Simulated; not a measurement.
# SiAsH3 (triplet): B3LYP, BHLYP, wB97M-V, B2PLYP, RPA-PBE over vertical spin and charge gaps and displaced geometries, cc-pVDZ, part 3 of 3

Gaussian basis; cc-pVDZ, all electrons in the functionals, frozen cores in the correlation of double hybrids and RPA.

### 21 B2PLYP, displaced geometry v1

Contents of in.yaml:

```yaml
crystal:
  periodic: [false, false, false]
  atoms:
    - {symbol: Si, position_ang: [-1.648940, -0.000303, 0.013465]}
    - {symbol: As, position_ang: [0.706927, 0.000001, -0.003582]}
    - {symbol: H, position_ang: [-2.127215, 1.435532, -0.036922]}
    - {symbol: H, position_ang: [-2.212346, -0.723471, 1.198975]}
    - {symbol: H, position_ang: [-2.260805, -0.703715, -1.270971]}
basis:
  gaussian: {orbitals: cc-pVDZ}
magnetization: {spin_polarized: true, initial_magnetization: 2}
hamiltonian: {xc: {name: B2PLYP}}
correlation: {electrons: outside_noble_gas}
```

Run with:

```
$ dft run in.yaml --threads 1 --pin off --events-out ev --progress --plain --max-ram 2393MiB
```

The log of the run (excerpt; [...] marks lines left out):

```text
Functional definition: B2PLYP
  name "B2PLYP"
  cite "Grimme, J. Chem. Phys. 124, 034108 (2006) doi:10.1063/1.2148954"
  cite "Becke, Phys. Rev. A 38, 3098 (1988) doi:10.1103/PhysRevA.38.3098"
  cite "Lee, Yang & Parr, Phys. Rev. B 37, 785 (1988) doi:10.1103/PhysRevB.37.785"
[...]
640 factors; integrals over basis functions are off by at most 1.0e-3 eV
[...]
mean field -68749.03825722 eV, -2526.4805561812 hartree, gradient 5.3e-6 eV, S^2 2.007090; 0 other end points of the search recorded, 0 dependent functions left out
19 core orbitals not correlated: weight in the atoms' cores, before any rotation towards them, 1.000 or more for the frozen orbitals, at most 0.000 for the correlated occupied ones
reference -68749.03839705 eV, -2526.4805613195 hartree; 7, 5 occupied and 34, 36 virtual orbitals, 640 factors
second order -5.88929311 eV of doubles, -0.00000000 eV of singles
Total energy: -68750.62850619 eV, -2526.5389967526 hartree
```

Wall time 2.5 s (1 thread of Arm Neoverse V2, shared host).

From the report: ⟨S²⟩ of the determinant 2.007 (pure triplet: 2.00).

From charge 0, triplet: +0.080 eV.

### 22 B2PLYP, displaced geometry v2

Contents of in.yaml:

```yaml
crystal:
  periodic: [false, false, false]
  atoms:
    - {symbol: Si, position_ang: [-1.532125, -0.015517, -0.003530]}
    - {symbol: As, position_ang: [0.659701, 0.009304, 0.002170]}
    - {symbol: H, position_ang: [-2.145785, 1.353101, 0.003263]}
    - {symbol: H, position_ang: [-2.045030, -0.798358, 1.227572]}
    - {symbol: H, position_ang: [-2.154163, -0.813914, -1.293768]}
basis:
  gaussian: {orbitals: cc-pVDZ}
magnetization: {spin_polarized: true, initial_magnetization: 2}
hamiltonian: {xc: {name: B2PLYP}}
correlation: {electrons: outside_noble_gas}
```

The command is unchanged.

The log of the run (excerpt; [...] marks lines left out):

```text
Functional definition: B2PLYP
  name "B2PLYP"
  cite "Grimme, J. Chem. Phys. 124, 034108 (2006) doi:10.1063/1.2148954"
  cite "Becke, Phys. Rev. A 38, 3098 (1988) doi:10.1103/PhysRevA.38.3098"
  cite "Lee, Yang & Parr, Phys. Rev. B 37, 785 (1988) doi:10.1103/PhysRevB.37.785"
[...]
640 factors; integrals over basis functions are off by at most 1.1e-3 eV
[...]
mean field -68748.70402386 eV, -2526.4682733315 hartree, gradient 3.1e-6 eV, S^2 2.007505; 0 other end points of the search recorded, 0 dependent functions left out
19 core orbitals not correlated: weight in the atoms' cores, before any rotation towards them, 1.000 or more for the frozen orbitals, at most 0.000 for the correlated occupied ones
reference -68748.70416287 eV, -2526.4682784401 hartree; 7, 5 occupied and 34, 36 virtual orbitals, 640 factors
second order -5.92117570 eV of doubles, -0.00000000 eV of singles
Total energy: -68750.30288031 eV, -2526.5270302223 hartree
```

It took 2.6 s on 1 thread of Arm Neoverse V2, shared host.

From the report: ⟨S²⟩ of the determinant 2.008 (pure triplet: 2.00).

From charge 0, triplet: +0.406 eV.

### 23 RPA-PBE, charge 0, triplet

Contents of in.yaml:

```yaml
crystal:
  periodic: [false, false, false]
  atoms:
    - {symbol: Si, position_ang: [-1.650542, -0.011519, 0.004128]}
    - {symbol: As, position_ang: [0.706158, 0.004928, -0.001766]}
    - {symbol: H, position_ang: [-2.175948, 1.381149, 0.007507]}
    - {symbol: H, position_ang: [-2.158302, -0.715039, 1.213602]}
    - {symbol: H, position_ang: [-2.164376, -0.711463, -1.204855]}
basis:
  gaussian: {orbitals: cc-pVDZ}
magnetization: {spin_polarized: true, initial_magnetization: 2}
hamiltonian: {xc: {name: PBE}}
correlation: {method: rpa, electrons: outside_noble_gas}
```

Launched as before.

The log of the run (excerpt; [...] marks lines left out):

```text
Functional definition: PBE
  name "PBE"
  cite "Perdew, Burke & Ernzerhof, Phys. Rev. Lett. 77, 3865 (1996) doi:10.1103/PhysRevLett.77.3865"
  parent pbe
[...]
640 factors; integrals over basis functions are off by at most 1.0e-3 eV
[...]
mean field -68752.26118371 eV, -2526.5989965448 hartree, gradient 2.4e-6 eV, S^2 2.004145; 0 other end points of the search recorded, 0 dependent functions left out
19 core orbitals not correlated: weight in the atoms' cores, before any rotation towards them, 1.000 or more for the frozen orbitals, at most 0.000 for the correlated occupied ones
reference -68703.67931563 eV, -2524.8136458230 hartree; 7, 5 occupied and 34, 36 virtual orbitals, 640 factors
Total energy: -68713.31499998 eV, -2525.1677506915 hartree
```

Wall time 2.3 s (1 thread of Arm Neoverse V2, shared host).

From the report: ⟨S²⟩ of the determinant 2.004 (pure triplet: 2.00).

### 24 RPA-PBE, charge 0, singlet

Edit in.yaml of step 23 so:

```diff
@@ -10,3 +10,3 @@
   gaussian: {orbitals: cc-pVDZ}
-magnetization: {spin_polarized: true, initial_magnetization: 2}
+magnetization: {spin_polarized: true, initial_magnetization: 0}
 hamiltonian: {xc: {name: PBE}}
```

Launched as before.

The log of the run (excerpt; [...] marks lines left out):

```text
Functional definition: PBE
  name "PBE"
  cite "Perdew, Burke & Ernzerhof, Phys. Rev. Lett. 77, 3865 (1996) doi:10.1103/PhysRevLett.77.3865"
  parent pbe
[...]
640 factors; integrals over basis functions are off by at most 1.0e-3 eV
[...]
mean field -68751.92235603 eV, -2526.5865448575 hartree, gradient 3.0e-6 eV, S^2 1.004034; 12 other end points of the search recorded, 0 dependent functions left out
19 core orbitals not correlated: weight in the atoms' cores, before any rotation towards them, 1.000 or more for the frozen orbitals, at most 0.000 for the correlated occupied ones
reference -68703.15269990 eV, -2524.7942930520 hartree; 6, 6 occupied and 35, 35 virtual orbitals, 640 factors
Total energy: -68712.96143745 eV, -2525.1547575082 hartree
```

Wall time 26 s (1 thread of Arm Neoverse V2, shared host).

From the report: ⟨S²⟩ of the determinant 1.004 (pure singlet: 0.00). The determinant is far from a pure spin state, so its energy mixes those of several spin states (harmless only where they are near-degenerate, as at dissociation).

From charge 0, triplet: +0.354 eV.

### 25 RPA-PBE, charge 0, quintet

Edit in.yaml of step 24 so:

```diff
@@ -10,3 +10,3 @@
   gaussian: {orbitals: cc-pVDZ}
-magnetization: {spin_polarized: true, initial_magnetization: 0}
+magnetization: {spin_polarized: true, initial_magnetization: 4}
 hamiltonian: {xc: {name: PBE}}
```

The command is unchanged.

The log of the run (excerpt; [...] marks lines left out):

```text
Functional definition: PBE
  name "PBE"
  cite "Perdew, Burke & Ernzerhof, Phys. Rev. Lett. 77, 3865 (1996) doi:10.1103/PhysRevLett.77.3865"
  parent pbe
[...]
640 factors; integrals over basis functions are off by at most 1.0e-3 eV
[...]
mean field -68746.69411521 eV, -2526.3944105509 hartree, gradient 5.6e-6 eV, S^2 6.001756; 0 other end points of the search recorded, 0 dependent functions left out
19 core orbitals not correlated: weight in the atoms' cores, before any rotation towards them, 0.999 or more for the frozen orbitals, at most 0.000 for the correlated occupied ones
reference -68698.13174831 eV, -2524.6097764842 hartree; 8, 4 occupied and 33, 37 virtual orbitals, 640 factors
Total energy: -68707.57351772 eV, -2524.9567551102 hartree
```

Wall time 3 s (1 thread of Arm Neoverse V2, shared host).

From the report: ⟨S²⟩ of the determinant 6.002 (pure quintet: 6.00).

From charge 0, triplet: +5.741 eV.

### 26 RPA-PBE, charge 1, doublet

Edit in.yaml of step 25 so:

```diff
@@ -10,3 +10,4 @@
   gaussian: {orbitals: cc-pVDZ}
-magnetization: {spin_polarized: true, initial_magnetization: 4}
+total_charge: 1
+magnetization: {spin_polarized: true, initial_magnetization: 1}
 hamiltonian: {xc: {name: PBE}}
```

The command is unchanged.

The log of the run (excerpt; [...] marks lines left out):

```text
Functional definition: PBE
  name "PBE"
  cite "Perdew, Burke & Ernzerhof, Phys. Rev. Lett. 77, 3865 (1996) doi:10.1103/PhysRevLett.77.3865"
  parent pbe
[...]
640 factors; integrals over basis functions are off by at most 1.0e-3 eV
[...]
mean field -68743.18610774 eV, -2526.2654936544 hartree, gradient 2.3e-9 eV, S^2 0.755659; 14 other end points of the search recorded, 0 dependent functions left out
19 core orbitals not correlated: weight in the atoms' cores, before any rotation towards them, 1.000 or more for the frozen orbitals, at most 0.000 for the correlated occupied ones
reference -68694.41766899 eV, -2524.4732865868 hartree; 6, 5 occupied and 35, 36 virtual orbitals, 640 factors
Total energy: -68704.29737078 eV, -2524.8363589309 hartree
```

Wall time 41 s (1 thread of Arm Neoverse V2, shared host).

From the report: ⟨S²⟩ of the determinant 0.756 (pure doublet: 0.75).

From charge 0, triplet: +9.018 eV.

### 27 RPA-PBE, charge 1, quartet

Edit in.yaml of step 26 so:

```diff
@@ -11,3 +11,3 @@
 total_charge: 1
-magnetization: {spin_polarized: true, initial_magnetization: 1}
+magnetization: {spin_polarized: true, initial_magnetization: 3}
 hamiltonian: {xc: {name: PBE}}
```

Launched as before.

The log of the run (excerpt; [...] marks lines left out):

```text
Functional definition: PBE
  name "PBE"
  cite "Perdew, Burke & Ernzerhof, Phys. Rev. Lett. 77, 3865 (1996) doi:10.1103/PhysRevLett.77.3865"
  parent pbe
[...]
640 factors; integrals over basis functions are off by at most 1.0e-3 eV
[...]
mean field -68742.48164148 eV, -2526.2396049968 hartree, gradient 5.4e-6 eV, S^2 3.751267; 4 other end points of the search recorded, 0 dependent functions left out
19 core orbitals not correlated: weight in the atoms' cores, before any rotation towards them, 0.999 or more for the frozen orbitals, at most 0.000 for the correlated occupied ones
reference -68694.72450753 eV, -2524.4845626952 hartree; 7, 4 occupied and 34, 37 virtual orbitals, 640 factors
Total energy: -68703.62758484 eV, -2524.8117447516 hartree
```

It took 6.5 s on 1 thread of Arm Neoverse V2, shared host.

From the report: ⟨S²⟩ of the determinant 3.751 (pure quartet: 3.75).

From charge 0, triplet: +9.687 eV.

### 28 RPA-PBE, displaced geometry v1

Contents of in.yaml:

```yaml
crystal:
  periodic: [false, false, false]
  atoms:
    - {symbol: Si, position_ang: [-1.648940, -0.000303, 0.013465]}
    - {symbol: As, position_ang: [0.706927, 0.000001, -0.003582]}
    - {symbol: H, position_ang: [-2.127215, 1.435532, -0.036922]}
    - {symbol: H, position_ang: [-2.212346, -0.723471, 1.198975]}
    - {symbol: H, position_ang: [-2.260805, -0.703715, -1.270971]}
basis:
  gaussian: {orbitals: cc-pVDZ}
magnetization: {spin_polarized: true, initial_magnetization: 2}
hamiltonian: {xc: {name: PBE}}
correlation: {method: rpa, electrons: outside_noble_gas}
```

The command is unchanged.

The log of the run (excerpt; [...] marks lines left out):

```text
Functional definition: PBE
  name "PBE"
  cite "Perdew, Burke & Ernzerhof, Phys. Rev. Lett. 77, 3865 (1996) doi:10.1103/PhysRevLett.77.3865"
  parent pbe
[...]
640 factors; integrals over basis functions are off by at most 1.0e-3 eV
[...]
mean field -68752.22697158 eV, -2526.5977392724 hartree, gradient 2.5e-6 eV, S^2 2.004198; 0 other end points of the search recorded, 0 dependent functions left out
19 core orbitals not correlated: weight in the atoms' cores, before any rotation towards them, 1.000 or more for the frozen orbitals, at most 0.000 for the correlated occupied ones
reference -68703.56079611 eV, -2524.8092903108 hartree; 7, 5 occupied and 34, 36 virtual orbitals, 640 factors
Total energy: -68713.24718128 eV, -2525.1652584004 hartree
```

It took 2.4 s on 1 thread of Arm Neoverse V2, shared host.

From the report: ⟨S²⟩ of the determinant 2.004 (pure triplet: 2.00).

From charge 0, triplet: +0.068 eV.

### 29 RPA-PBE, displaced geometry v2

Contents of in.yaml:

```yaml
crystal:
  periodic: [false, false, false]
  atoms:
    - {symbol: Si, position_ang: [-1.532125, -0.015517, -0.003530]}
    - {symbol: As, position_ang: [0.659701, 0.009304, 0.002170]}
    - {symbol: H, position_ang: [-2.145785, 1.353101, 0.003263]}
    - {symbol: H, position_ang: [-2.045030, -0.798358, 1.227572]}
    - {symbol: H, position_ang: [-2.154163, -0.813914, -1.293768]}
basis:
  gaussian: {orbitals: cc-pVDZ}
magnetization: {spin_polarized: true, initial_magnetization: 2}
hamiltonian: {xc: {name: PBE}}
correlation: {method: rpa, electrons: outside_noble_gas}
```

Same command.

The log of the run (excerpt; [...] marks lines left out):

```text
Functional definition: PBE
  name "PBE"
  cite "Perdew, Burke & Ernzerhof, Phys. Rev. Lett. 77, 3865 (1996) doi:10.1103/PhysRevLett.77.3865"
  parent pbe
[...]
640 factors; integrals over basis functions are off by at most 1.1e-3 eV
[...]
mean field -68751.94865025 eV, -2526.5875111523 hartree, gradient 4.2e-6 eV, S^2 2.003708; 0 other end points of the search recorded, 0 dependent functions left out
19 core orbitals not correlated: weight in the atoms' cores, before any rotation towards them, 0.999 or more for the frozen orbitals, at most 0.000 for the correlated occupied ones
reference -68703.14020437 eV, -2524.7938338494 hartree; 7, 5 occupied and 34, 36 virtual orbitals, 640 factors
Total energy: -68712.86837985 eV, -2525.1513377047 hartree
```

Wall time 2.1 s (1 thread of Arm Neoverse V2, shared host).

From the report: ⟨S²⟩ of the determinant 2.004 (pure triplet: 2.00).

From charge 0, triplet: +0.447 eV.

### 30 Against the wave-function levels

The yardstick is UCCSDT(Q), where the cluster series has nearly closed. It comes from earlier runs at the same points. Energies in eV, counted from charge 0, triplet; blanks weren't run or aren't comparable.

| level | triplet to singlet | triplet to quintet | ionisation to the doublet cation | ionisation to the quartet cation | displacement v1 | displacement v2 |
| --- | --- | --- | --- | --- | --- | --- |
| UCCSDT(Q) |  | 5.657 | 9.092 | 9.471 | 0.077 | 0.445 |
| B3LYP | 0.285 | 5.802 | 9.164 | 9.912 | 0.065 | 0.374 |
| BHLYP |  |  | 9.196 |  |  | 0.409 |
| wB97M-V |  | 5.801 |  | 9.817 | 0.082 | 0.366 |
| B2PLYP |  | 5.812 | 9.142 | 9.726 | 0.080 | 0.406 |
| RPA-PBE | 0.354 | 5.741 | 9.018 | 9.687 | 0.068 | 0.447 |

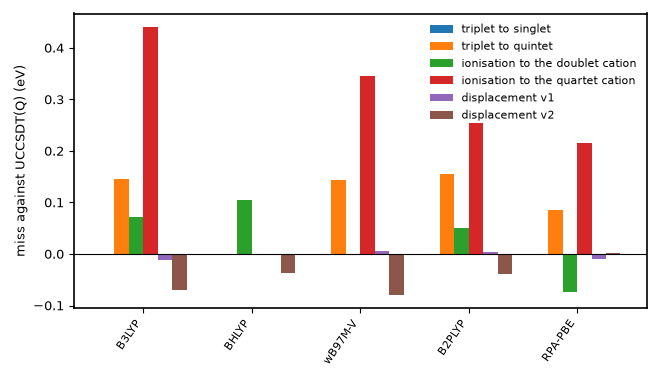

Misses of the gaps against UCCSDT(Q).

Largest miss and mean time a point (UCCSDT(Q) took 58 s a point; shared hosts):

| level | largest miss (eV) | where | time a point |
| --- | --- | --- | --- |
| B3LYP | +0.441 | ionisation to the quartet cation | 9.4 s |
| BHLYP | +0.104 | ionisation to the doublet cation | 11 s |
| wB97M-V | +0.346 | ionisation to the quartet cation | 13 s |
| B2PLYP | +0.255 | ionisation to the quartet cation | 9.6 s |
| RPA-PBE | +0.216 | ionisation to the quartet cation | 12 s |

### 31 Summary of results

This closing draws on all 3 parts.

| quantity | value |
| --- | --- |
| triplet to quintet, UCCSDT(Q) | 5.657 eV |
| ionisation to the doublet cation, UCCSDT(Q) | 9.092 eV |
| ionisation to the quartet cation, UCCSDT(Q) | 9.471 eV |
| displacement v1, UCCSDT(Q) | 0.077 eV |
| displacement v2, UCCSDT(Q) | 0.445 eV |
| largest miss, B3LYP | +0.441 eV (ionisation to the quartet cation) |
| largest miss, BHLYP | +0.104 eV (ionisation to the doublet cation) |
| largest miss, wB97M-V | +0.346 eV (ionisation to the quartet cation) |
| largest miss, B2PLYP | +0.255 eV (ionisation to the quartet cation) |
| largest miss, RPA-PBE | +0.216 eV (ionisation to the quartet cation) |

Misses are known at 5 of 6 points at best, and only functionals with that many are ranked. Of the functionals, RPA-PBE keep the smallest largest miss at the points compared (at most 0.216 eV) and B3LYP strays most (0.441 eV, at ionisation to the quartet cation). B3LYP, RPA-PBE clearly break the spin symmetry at some points (⟨S²⟩ up to 1.00 above the pure value), so energy there is bought with a mixed spin. Functionals and the yardstick converge differently with the basis, so part of each miss in cc-pVDZ is the basis. The program flags that the yardstick's amplitudes may have other solutions at some points.
